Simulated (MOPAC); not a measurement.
**C5H10S (SMILES C1CCSCC1) at PM6-DH+**

What is the adiabatic ionisation energy of C5H10S at PM6-DH+? 

The results are computed with MOPAC 23.2.5.

4 further runs of the same task are left out: 4 set aside as unsound or not needed.

**Measured values to compare with.**

From CRC Handbook of Chemistry and Physics, for the gas at 298.15 K: heat of formation -15.2 kcal/mol.

The results are compared with them further down.

## Step 1: The system as given

C5H10S has 16 atoms, charge 0, and is taken as a singlet. SMILES: `C1CCSCC1`. All atoms were displaced at random from a relaxed shape. The run starts from this shape.

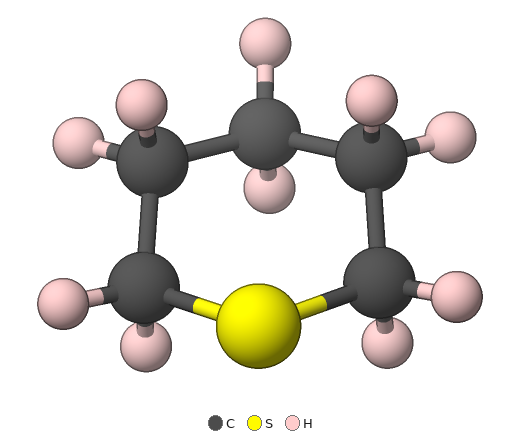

The structure, seen from a chosen angle (carbon dark grey, sulfur yellow, hydrogen pink).

## Step 2: A structure relaxation at PM6-DH+

The input, calc.mop:

```
PM6-DH+ EF GNORM=0.05 BONDS PRECISE CYCLES=300 DISP AUX(PRECISION=6) T=10M THREADS=1
C5H10S charge 0
C1CCSCC1
C     -0.397671 1    -0.006949 1     1.128597 1
C      1.059468 1    -0.299099 1     0.837032 1
C      1.287661 1    -0.925451 1    -0.521077 1
S      0.736532 1     0.171802 1    -1.862584 1
C     -0.955748 1     0.403201 1    -1.290436 1
C     -1.032738 1     0.922655 1     0.133475 1
H     -0.512742 1     0.399695 1     2.129899 1
H     -0.951853 1    -0.968725 1     1.109625 1
H      1.651905 1     0.619121 1     0.927889 1
H      1.467483 1    -0.969366 1     1.588815 1
H      2.356244 1    -1.076347 1    -0.716149 1
H      0.790989 1    -1.879322 1    -0.612914 1
H     -1.515681 1    -0.543049 1    -1.406700 1
H     -1.399394 1     1.118223 1    -2.003500 1
H     -2.093930 1     1.082287 1     0.374958 1
H     -0.539548 1     1.908383 1     0.171969 1
```

Launch:

```bash
$ mopac calc.mop
```

calc.out:

```text
MOPAC v23.2.5
PM6-DH+ CALCULATION RESULTS
[...]
 *  GNORM      - EXIT WHEN GRADIENT NORM DROPS BELOW 0.050
[...]
           Empirical Formula: C5 H10 S  =    16 atoms
      MOLECULAR POINT GROUP   :   Cs
[...]
 CYCLE:     1 TIME:   0.000 TIME LEFT: 10.00M  GRAD.:    53.888 HEAT: -16.06043
[...]
 CYCLE:    47 TIME:   0.000 TIME LEFT: 10.00M  GRAD.:     0.047 HEAT: -18.85651
[...]
     SCF FIELD WAS ACHIEVED
[...]
                              SUM =        -18.85651 KCAL/MOL = FINAL HEAT OF FORMATION
          TOTAL ENERGY            =       -923.51932 EV
          ELECTRONIC ENERGY       =      -4221.96619 EV
          CORE-CORE REPULSION     =       3298.44687 EV
          COSMO AREA              =        136.87 SQUARE ANGSTROMS
          COSMO VOLUME            =        134.25 CUBIC ANGSTROMS
          GRADIENT NORM           =          0.04690          =       0.01173 PER ATOM
          IONIZATION POTENTIAL    =          8.433277 EV
          HOMO LUMO ENERGIES (EV) =         -8.433  0.957
          NO. OF FILLED LEVELS    =         18
          MOLECULAR WEIGHT        =        102.1940         POINT GROUP:  Cs
[...]
              NET ATOMIC CHARGES AND DIPOLE CONTRIBUTIONS
  ATOM NO.   TYPE          CHARGE      No. of ELECS.   s-Pop       p-Pop       d-Pop
    1          C          -0.256338        4.2563     1.08699     3.16935
    2          C          -0.248701        4.2487     1.08471     3.16399
    3          C          -0.280262        4.2803     1.10521     3.17505
    4          S          -0.121475        6.1215     1.93015     4.07082     0.12050
    5          C          -0.280268        4.2803     1.10521     3.17506
    6          C          -0.248704        4.2487     1.08471     3.16400
    7          H           0.128992        0.8710     0.87101
    8          H           0.133848        0.8662     0.86615
    9          H           0.146007        0.8540     0.85399
   10          H           0.129671        0.8703     0.87033
   11          H           0.157619        0.8424     0.84238
   12          H           0.153170        0.8468     0.84683
[...]
 DIPOLE           X         Y         Z       TOTAL
 POINT-CHG.    -0.718    -0.317     1.549     1.737
 HYBRID        -0.226    -0.138     0.423     0.499
 SUM           -0.944    -0.455     1.973     2.234
[...]
 * JOB ENDED NORMALLY *
[...]
```

Wall time 0.16 s (1 thread of Intel Xeon 6975P-C (Granite Rapids), shared host).

The path in brief:

```csv
step,energy from the first frame kept (eV),largest force (eV/Å)
0,0.0000,1.0302
2,-0.0835,0.4591
4,-0.1020,0.2646
6,-0.1091,0.2940
8,-0.1130,0.1953
10,-0.1149,0.1042
12,-0.1159,0.0487
14,-0.1166,0.0464
16,-0.1175,0.0714
18,-0.1196,0.0493
20,-0.1209,0.0255
22,-0.1210,0.0169
24,-0.1211,0.0107
26,-0.1212,0.0069
28,-0.1212,0.0048
30,-0.1212,0.0043
32,-0.1212,0.0049
34,-0.1212,0.0043
36,-0.1212,0.0024
38,-0.1212,0.0016
40,-0.1212,0.0013
42,-0.1212,0.0018
44,-0.1212,0.0010
46,-0.1212,0.0010
```

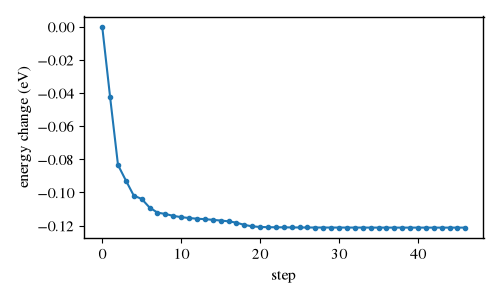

Energy along the run.

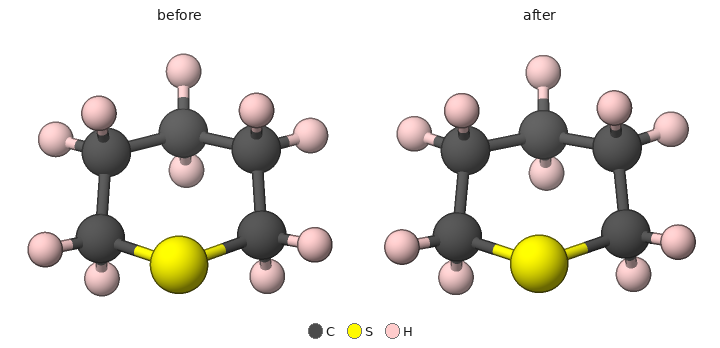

Before and after, at one scale.

After the run. Bond lengths: C1–C2 1.535 Å, C2–C3 1.521 Å, C3–S4 1.819 Å, S4–C5 1.819 Å, C1–C6 1.535 Å, C5–C6 1.521 Å, C1–H7 1.108 Å, C1–H8 1.108 Å, C2–H9 1.110 Å, C2–H10 1.109 Å, C3–H11 1.107 Å, C3–H12 1.105 Å, C5–H13 1.105 Å, C5–H14 1.107 Å, C6–H15 1.109 Å, C6–H16 1.110 Å. Some angles: C1–C2–C3 112.3°, C2–C1–C6 112.5°, C2–C3–S4 109.9°, C3–S4–C5 102.4°, S4–C5–C6 109.9°, C1–C6–C5 112.3°, C1–C2–H9 109.7°, C1–C2–H10 109.4°, C3–C2–H9 110.2°, C3–C2–H10 109.5°.

## Step 3: The doublet cation: a geometry optimisation at PM6-DH+

The input, c5h10s.mop:

```
PM6-DH+ UHF CHARGE=1 DOUBLET CYCLES=300 GNORM=0.05 DISP AUX(PRECISION=6) THREADS=1
optimise of C5H10S

C     -0.410006 +1    -0.052333 +1     1.102213 +1
C      1.084392 +1    -0.286214 +1     0.841498 +1
C      1.340052 +1    -0.934604 +1    -0.510506 +1
S      0.709921 +1     0.135280 +1    -1.839436 +1
C     -1.005514 +1     0.437551 +1    -1.316264 +1
C     -1.027928 +1     0.948604 +1     0.116219 +1
H     -0.545938 +1     0.322303 +1     2.135615 +1
H     -0.956759 +1    -1.014422 +1     1.056762 +1
H      1.632392 +1     0.676532 +1     0.913792 +1
H      1.502393 +1    -0.927328 +1     1.644519 +1
H      2.422136 +1    -1.068639 +1    -0.700705 +1
H      0.871523 +1    -1.933025 +1    -0.579144 +1
H     -1.600342 +1    -0.486875 +1    -1.428880 +1
H     -1.423060 +1     1.181515 +1    -2.021438 +1
H     -2.074147 +1     1.163071 +1     0.416294 +1
H     -0.493769 +1     1.919377 +1     0.184421 +1
```

Launch:

```bash
$ mopac c5h10s.mop
```

c5h10s.out:

```text
MOPAC v23.2.5
PM6-DH+ CALCULATION RESULTS
[...]
 *  GNORM      - EXIT WHEN GRADIENT NORM DROPS BELOW 0.050
[...]
           Empirical Formula: C5 H10 S  =    16 atoms
      MOLECULAR POINT GROUP   :   Cs
[...]
 CYCLE:     1 TIME:   0.008 TIME LEFT:  2.00D  GRAD.:    62.149 HEAT:  166.3188
[...]
 CYCLE:    54 TIME:   0.000 TIME LEFT:  2.00D  GRAD.:     0.046 HEAT:  163.1970
[...]
     SCF FIELD WAS ACHIEVED
[...]
                              SUM =        163.19703 KCAL/MOL = FINAL HEAT OF FORMATION
          TOTAL ENERGY            =       -915.62426 EV
          ELECTRONIC ENERGY       =      -4219.73223 EV
          CORE-CORE REPULSION     =       3304.10797 EV
          COSMO AREA              =        136.92 SQUARE ANGSTROMS
          COSMO VOLUME            =        133.38 CUBIC ANGSTROMS
          GRADIENT NORM           =          0.04599          =       0.01150 PER ATOM
          IONIZATION POTENTIAL    =         14.999574 EV
          ALPHA SOMO LUMO (EV)    =        -15.000 -5.240
          BETA  SOMO LUMO (EV)    =        -15.082 -7.251
          NO. OF ALPHA ELECTRONS  =         18
          NO. OF BETA  ELECTRONS  =         17
          MOLECULAR WEIGHT        =        102.1940         POINT GROUP:  Cs
[...]
              NET ATOMIC CHARGES AND DIPOLE CONTRIBUTIONS
  ATOM NO.   TYPE          CHARGE      No. of ELECS.   s-Pop       p-Pop       d-Pop
    1          C          -0.293936        4.2939     1.08972     3.20422
    2          C          -0.224004        4.2240     1.08648     3.13752
    3          C          -0.497206        4.4972     1.12296     3.37425
    4          S           0.794924        5.2051     1.87774     3.13751     0.18983
    5          C          -0.497185        4.4972     1.12297     3.37422
    6          C          -0.223999        4.2240     1.08648     3.13752
    7          H           0.178580        0.8214     0.82142
    8          H           0.160306        0.8397     0.83969
    9          H           0.160403        0.8396     0.83960
   10          H           0.176697        0.8233     0.82330
   11          H           0.232070        0.7679     0.76793
   12          H           0.232104        0.7679     0.76790
[...]
 DIPOLE           X         Y         Z       TOTAL
 POINT-CHG.     0.685    -0.276    -2.467     2.575
 HYBRID        -0.294    -0.288     0.366     0.551
 SUM            0.391    -0.564    -2.101     2.210
[...]
                    (S**2)  =    0.757805
[...]
 * JOB ENDED NORMALLY *
[...]
```

Run time: 0.22 s. Hardware: 1 thread of Intel Xeon 6975P-C (Granite Rapids), shared host.

Step by step:

```
step  energy from the first frame kept (eV)  largest force (eV/Å)
   0                                 0.0000                1.6536
   3                                -0.1148                0.3385
   6                                -0.1219                0.2467
   9                                -0.1262                0.1179
  12                                -0.1295                0.0920
  15                                -0.1320                0.0454
  18                                -0.1338                0.0440
  21                                -0.1342                0.0177
  24                                -0.1345                0.0157
  27                                -0.1347                0.0170
  30                                -0.1351                0.0188
  33                                -0.1353                0.0102
  36                                -0.1354                0.0034
  39                                -0.1354                0.0025
  42                                -0.1354                0.0017
  45                                -0.1354                0.0018
  48                                -0.1354                0.0013
  51                                -0.1354                0.0024
  53                                -0.1354                0.0012
```

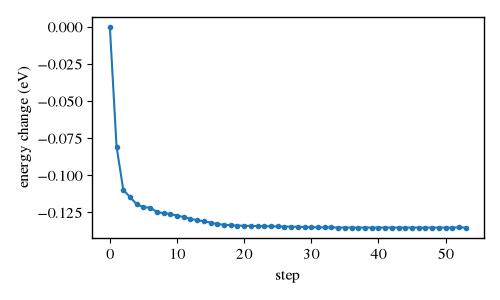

Energy along the run.

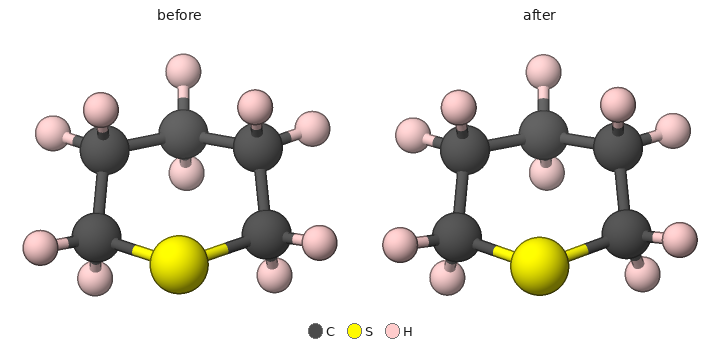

Before and after, at one scale.

After the run. Bond lengths: C1–C2 1.529 Å, C2–C3 1.531 Å, C3–S4 1.744 Å, S4–C5 1.745 Å, C1–C6 1.529 Å, C5–C6 1.531 Å, C1–H7 1.116 Å, C1–H8 1.110 Å, C2–H9 1.112 Å, C2–H10 1.116 Å, C3–H11 1.122 Å, C3–H12 1.123 Å, C5–H13 1.123 Å, C5–H14 1.122 Å, C6–H15 1.116 Å, C6–H16 1.112 Å. Some angles: C1–C2–C3 112.5°, C2–C1–C6 113.0°, C2–C3–S4 111.2°, C3–S4–C5 108.2°, S4–C5–C6 111.3°, C1–C6–C5 112.5°, C1–C2–H9 110.7°, C1–C2–H10 109.4°, C3–C2–H9 110.8°, C3–C2–H10 108.8°.

## Step 4: What came out

At PM6-DH+:

```
                                                               quantity           value
                                run 1, PM6-DH+: total energy at the end    -33.93871 Eh
                                          run 1, PM6-DH+: dipole moment          2.23 D
                                            run 1, PM6-DH+: HOMO energy        -8.43 eV
                                            run 1, PM6-DH+: LUMO energy         0.96 eV
                                          run 1, PM6-DH+: HOMO–LUMO gap         9.39 eV
                                      run 1, PM6-DH+: dispersion energy    -4.27 kJ/mol
                                      run 1, PM6-DH+: heat of formation  -18.9 kcal/mol
                                doublet cation: total energy at the end    -33.64857 Eh
                             doublet cation: HOMO energy (over α and β)       -15.00 eV
                             doublet cation: LUMO energy (over α and β)        -7.25 eV
                                      doublet cation: dispersion energy    -4.32 kJ/mol
                                      doublet cation: heat of formation  163.2 kcal/mol
                                                   doublet cation: ⟨S²⟩           0.758
adiabatic ionisation energy (to the doublet cation, no zero-point term)        7.895 eV
```

What this shows: The adiabatic ionisation energy (to the doublet cation, no zero-point term) is 7.89 eV (762 kJ/mol). The optimisation (run 1, PM6-DH+) took 46 steps and changed the energy by -0.121 eV. The measured heat of formation at 298 K is -15.2 kcal/mol (CRC Handbook of Chemistry and Physics); the method is off by -3.7 kcal/mol. The optimisation (doublet cation) took 53 steps and changed the energy by -0.135 eV.
